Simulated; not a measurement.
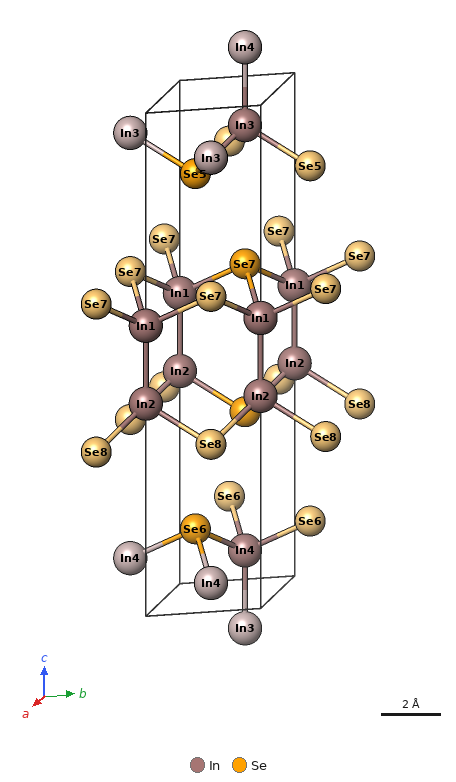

Figure 1. The input geometry (ball-and-stick view of the cell of the calculation, seen at an oblique angle; neighbours outside the cell are drawn fainter; atoms are numbered from 1 in the order of the input).

# Run report: InSe, single-point calculation

InSe (P-6m2, 8 atoms in the cell), computed with DFT, PBE, dispersion d3bj, plane waves, PAW, no spin polarisation.

The structure derives from a Materials Project entry. Figures and captions count atoms from 1; the log counts them from 0 in places.

The program's output
```
Engine: dft, x86_64-unknown-linux-gnu
Pseudopotentials: kind: paw
Pseudopotential: In, paw, valence charge 13, recommended cutoff 420 eV (normal), In.paw
Pseudopotential: Se, paw, valence charge 16, recommended cutoff 420 eV (normal), Se.paw
Functional definition: PBE
  parameter kappa = 0.804
  parameter beta = 0.06672455060314922
  exchange = pbe_x(kappa = kappa, mu = beta*pi^2/3)
  correlation = pbe_c(beta = beta)
Crystal: 8 atoms, lattice volume = 256.091 Å³
Basis set: ecut = 420 eV, 4981 PW (Γ), exchange–correlation on 60×60×250 points (8 copies of the dense FFT grid, shifted against one another)
Bands: 70, of which v1, the nominal top of the filled ones, is band 58 counted from 1 (57 counted from 0)
Symmetry: 12 space group operations
Space group: P-6m2 (ITA 187), of the structure as read, at distance tolerance 6.4e-5 Å
k-points: 7 of 36 (time reversal used)
Non-local potential: In, projectors of the file, l = 0: 2, l = 1: 2, l = 2: 2, l = 3: 2
Non-local potential: Se, projectors of the file, l = 0: 2, l = 1: 2, l = 2: 3, l = 3: 1
PAW form: soft (Blöchl's): semilocal exchange-correlation on the pseudo side does not see the compensation charge
PAW one-centre angular grid: In, 590 points (default); XC on 64 Gauss nodes
PAW one-centre angular grid: Se, 590 points (default); XC on 64 Gauss nodes
Initial density: superposition of atomic densities (neutral atoms: chi_scale 0, normalization atom), corrected by the library's trained network
Initial wavefunctions: pseudopotential atomic-orbital guess
Functional: x = pbe(κ = 0.804, μ = 0.2195149727645171), c = pbe(β = 0.06672455060314922)
SCF iter   1: F=—  HF=-44274.011477 eV  |F-HF|=—  |Δ(HF+E_count)|=         —  Δρ=1.62e-3  dr2=1.14e-2  ethr=1.77e-3  ⟨swp⟩=6.1  Hψ=1886  notcnv=0
preconditioner: auto → Resta (q_TF=auto, 2.391 Å⁻¹)  ε∞=3.1  [insulator: Δε(μ)=0.724 eV  Ē_g=13.898 eV  σ=0.100 eV  W_gap=1.00  n_scr=66 (ndim 8)  ℏωp=20.2 eV  f_vac=0.164  D(μ)=0.00/eV (n_scr^D=0)  ε∞_Penn≈3.1]
SCF iter   2: F=—  HF=-44274.007755 eV  |F-HF|=—  |Δ(HF+E_count)|=   3.72e-3  Δρ=7.36e-4  dr2=1.51e-3  ethr=9.80e-6  ⟨swp⟩=2.0  Hψ=827  notcnv=0
SCF iter   3: F=—  HF=-44274.007919 eV  |F-HF|=—  |Δ(HF+E_count)|=   1.64e-4  Δρ=3.58e-4  dr2=3.75e-4  ethr=1.30e-6  ⟨swp⟩=2.7  Hψ=660  notcnv=0
automatic band count: iteration 3 solves 67 bands in place of 70: the levels show a gap, and the empty bands left out lie too high to hold charge; the band table lists the bands solved (type scf.n_extra_bands for more)
SCF iter   4: F=—  HF=-44274.008111 eV  |F-HF|=—  |Δ(HF+E_count)|=   1.92e-4  Δρ=6.48e-5  dr2=1.43e-5  ethr=3.23e-7  ⟨swp⟩=2.0  Hψ=568  notcnv=0
SCF iter   5: F=—  HF=-44274.008103 eV  |F-HF|=—  |Δ(HF+E_count)|=   8.22e-6  Δρ=1.87e-5  dr2=1.65e-6  ethr=1.23e-8  ⟨swp⟩=2.0  Hψ=705  notcnv=0
SCF iter   6: F=—  HF=-44274.008104 eV  |F-HF|=—  |Δ(HF+E_count)|=   1.27e-6  Δρ=7.36e-6  dr2=2.60e-7  ethr=1.42e-9  ⟨swp⟩=2.0  Hψ=844  notcnv=0
SCF iter   7: F=-44274.008104 eV  HF=-44274.008104 eV  |F-HF|=9.24e-9  |Δ(HF+E_count)|=   1.63e-7  Δρ=2.54e-6  dr2=3.70e-8  ethr=8.62e-11  ⟨swp⟩=8.4  Hψ=1882  notcnv=0
SCF 1 converged in 7 iterations: F = -44274.008104 eV  dr2 = 3.70e-8
  greatest PAW one-centre occupation: 1.000 electrons in one spin orbital (limit 2), on the Se atom at site 6 (counted from 0), in its partial waves of l = 2
```

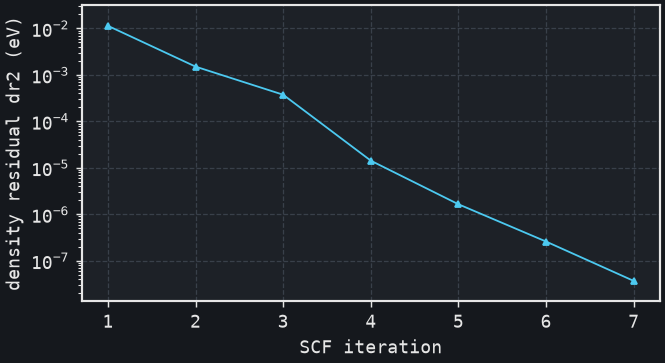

Figure 2. Convergence of the self-consistent field: density residual dr2 against the SCF iteration. The residual falls at every step.

```
SCF converged after 7 iterations
Free energy (F): -44274.008104 eV
Harris-Foulkes:  -44274.008104 eV  (|F-HF|=9.24e-9)
Internal energy: -44274.008104 eV  (E = F + TS)
E sigma→0 (E₀):  -44274.008104 eV
Fermi energy:    6.294720 eV
--- Per-component energies (eV) ---
  E_band       = -1946.886237
  E_kinetic    = 1444.562145
  E_local      = -16965.783091  (includes V_loc(G=0)·N_el)
  E_nonlocal   = -914.183255
  E_hartree    = 7807.663034
  E_xc         = -1276.854772
  E_vxc        = -788.146727  (∫ρ·V_xc dr)
  E_paw        = -24265.570926  (= ΣΔE_a)
  E_vpaw       = -338.659859  (= ΣTr[D̂ρ^β])
  E_aug_tail   = -0.002301  (compensation charges beyond the density's cutoff)
  E_ewald      = -10101.677288
  E_disp       = -2.161650  (pairwise vdW)
  E_smearing   = -0.000000  (= −TS)
  E_closure    = -0.000000  (closes the sum)
  Σ components = -44274.008104   (vs F -44274.008104, Δ=0.00e0)
--- Forces (eV/Å), atoms counted from 1 ---
  atom   1  In    -0.00000000    -0.00000000    -0.12432357
  atom   2  In     0.00000000    -0.00000000     0.12432357
  atom   3  In    -0.00000000     0.00000000     0.12733958
  atom   4  In    -0.00000000     0.00000000    -0.12733958
  atom   5  Se     0.00000000     0.00000000    -0.24122059
  atom   6  Se     0.00000000     0.00000000     0.24122059
  atom   7  Se     0.00000000     0.00000000     0.23961584
  atom   8  Se     0.00000000     0.00000000    -0.23961584
  max |Σ_I F_I| component: 5.55e-17 eV/Å
--- Stress (GPa, compression-positive) ---
       -0.005607      -0.000000       0.000000
       -0.000000      -0.005607       0.000000
        0.000000       0.000000      -0.138226
  P = ⅓ Tr σ = -0.0498 GPa (-0.498 kbar)
--- Band table (eV; the first three rows and the last of 7) ---
  k-point 0: bands = ["-41.2343", "-41.2343", "-41.2343", "-41.2343", "-41.2282", "-41.2282", "-41.2282", "-41.2282", "-41.1995", "-41.1995", "-41.1995", "-41.1995", "-41.1933", "-41.1933", "-41.1933", "-41.1933", "-41.1868", "-41.1868", "-41.1806", "-41.1805", "-8.5968", "-8.5914", "-8.4096", "-8.4096", "-8.4043", "-8.4043", "-8.3268", "-8.3268", "-8.3214", "-8.3214", "-8.3169", "-8.3169", "-8.3115", "-8.3115", "-8.1408", "-8.1408", "-8.1354", "-8.1354", "-8.1241", "-8.1183", "-7.1438", "-7.0695", "-7.0011", "-6.9235", "0.0797", "0.2245", "2.2391", "2.6869", "4.8607", "4.8607", "4.9073", "4.9073", "4.9373", "4.9373", "4.9861", "4.9861", "4.9886", "5.9311", "6.6584", "7.4409", "8.1765", "8.2211", "10.4080", "10.4080", "10.4381", "10.4381", "11.6628"]
  k-point 1: bands = ["-41.2342", "-41.2342", "-41.2342", "-41.2342", "-41.2282", "-41.2282", "-41.2281", "-41.2281", "-41.1995", "-41.1995", "-41.1995", "-41.1995", "-41.1933", "-41.1933", "-41.1933", "-41.1933", "-41.1867", "-41.1867", "-41.1805", "-41.1805", "-8.6005", "-8.5952", "-8.4846", "-8.4789", "-8.4232", "-8.4171", "-8.4064", "-8.4010", "-8.3237", "-8.3183", "-8.3092", "-8.3038", "-8.3038", "-8.2984", "-8.1793", "-8.1739", "-8.1429", "-8.1375", "-8.0544", "-8.0489", "-6.8809", "-6.8134", "-6.7550", "-6.6841", "0.2102", "0.3070", "2.1871", "2.3433", "3.6142", "3.7636", "3.8002", "4.2213", "4.5459", "4.6113", "4.6562", "4.7258", "5.2518", "5.8058", "7.7864", "8.1444", "8.8246", "8.9425", "9.7784", "9.8579", "10.6391", "10.6795", "10.7345"]
  k-point 2: bands = ["-41.2342", "-41.2342", "-41.2341", "-41.2341", "-41.2282", "-41.2282", "-41.2280", "-41.2280", "-41.1995", "-41.1995", "-41.1995", "-41.1995", "-41.1933", "-41.1933", "-41.1933", "-41.1933", "-41.1867", "-41.1867", "-41.1805", "-41.1805", "-8.6650", "-8.6592", "-8.5572", "-8.5510", "-8.5347", "-8.5292", "-8.4055", "-8.4001", "-8.3368", "-8.3314", "-8.2741", "-8.2713", "-8.2687", "-8.2659", "-8.1973", "-8.1919", "-8.1466", "-8.1412", "-7.9998", "-7.9942", "-6.3308", "-6.2807", "-6.2352", "-6.1834", "0.1574", "0.1926", "1.2080", "1.2831", "2.6456", "2.9465", "3.4742", "4.0182", "4.0284", "4.1064", "4.1874", "4.2731", "5.0582", "5.1974", "7.7841", "7.9620", "8.1526", "8.1576", "9.9709", "10.0982", "10.2524", "10.2836", "10.7124"]
  k-point 6: bands = ["-41.2341", "-41.2341", "-41.2341", "-41.2341", "-41.2280", "-41.2280", "-41.2280", "-41.2280", "-41.1995", "-41.1995", "-41.1995", "-41.1995", "-41.1933", "-41.1933", "-41.1933", "-41.1933", "-41.1866", "-41.1866", "-41.1804", "-41.1804", "-8.7105", "-8.7052", "-8.6187", "-8.6134", "-8.5338", "-8.5284", "-8.4274", "-8.4221", "-8.3173", "-8.3119", "-8.2796", "-8.2742", "-8.2691", "-8.2637", "-8.1747", "-8.1725", "-8.1693", "-8.1671", "-7.9759", "-7.9703", "-5.8460", "-5.8404", "-5.7815", "-5.7759", "0.0020", "0.0065", "0.7916", "0.7950", "2.3140", "2.3262", "2.6283", "2.6446", "3.6679", "3.7082", "4.1543", "4.1755", "4.3915", "4.4265", "8.0749", "8.0855", "8.5802", "8.6239", "9.5433", "9.5886", "10.5872", "10.6005", "11.8050"]
```

This output came from the following input.

Input file
```yaml
crystal:
  lattice:
    - [4.0473293151, 0.0, 0.0]
    - [-2.0236646576, 3.5050900044, 0.0]
    - [0.0, 0.0, 18.05206491]
  atoms:
    - { symbol: In, position: [0.0, 0.0, 0.57739368] }
    - { symbol: In, position: [0.0, 0.0, 0.42260632] }
    - { symbol: In, position: [0.33333333, 0.66666667, 0.92260951] }
    - { symbol: In, position: [0.33333333, 0.66666667, 0.07739049] }
    - { symbol: Se, position: [0.66666667, 0.33333333, 0.85300007] }
    - { symbol: Se, position: [0.66666667, 0.33333333, 0.14699993] }
    - { symbol: Se, position: [0.33333333, 0.66666667, 0.64701572] }
    - { symbol: Se, position: [0.33333333, 0.66666667, 0.35298428] }
basis:
  ecutwfc: 420
kpoints:
  mp_grid: { grid: [6, 6, 1] }
hamiltonian:
  xc: pbe
  dispersion: d3bj
scf:
  occupations: { method: gaussian, width: 0.1 }
output:
  forces: true
  stress: true
  eigenvalues: true
```

Command:
```bash
dft run input.yaml --threads 2 --pin off --max-ram 5120MiB --backend cpu --events-out ev --progress --plain --runs-dir out
```

Results in brief

- outcome: converged
- space group (tolerance 0.01 Å): P-6m2 (187)
- electrons treated: 116
- free energy: −44274.0081 eV
- Fermi energy: 6.295 eV
- gap on the k-point mesh: 0.73 eV
- pressure: −0.05 GPa
- largest force (length of the vector): 0.241 eV/Å
- hardware: 2 threads of Intel Xeon @ 2.50GHz (Skylake/Cascade Lake), 64 GiB of memory available, shared host
- wall time: 5.5 s (CPU time 10 s)
- peak memory: 0.57 GiB

Remarks

These settings are looser than, or depart from, a standard set-up, so the numbers are not reference values for this system. The k-point mesh is coarse (a preliminary or cheap run), so energies and forces are approximate.
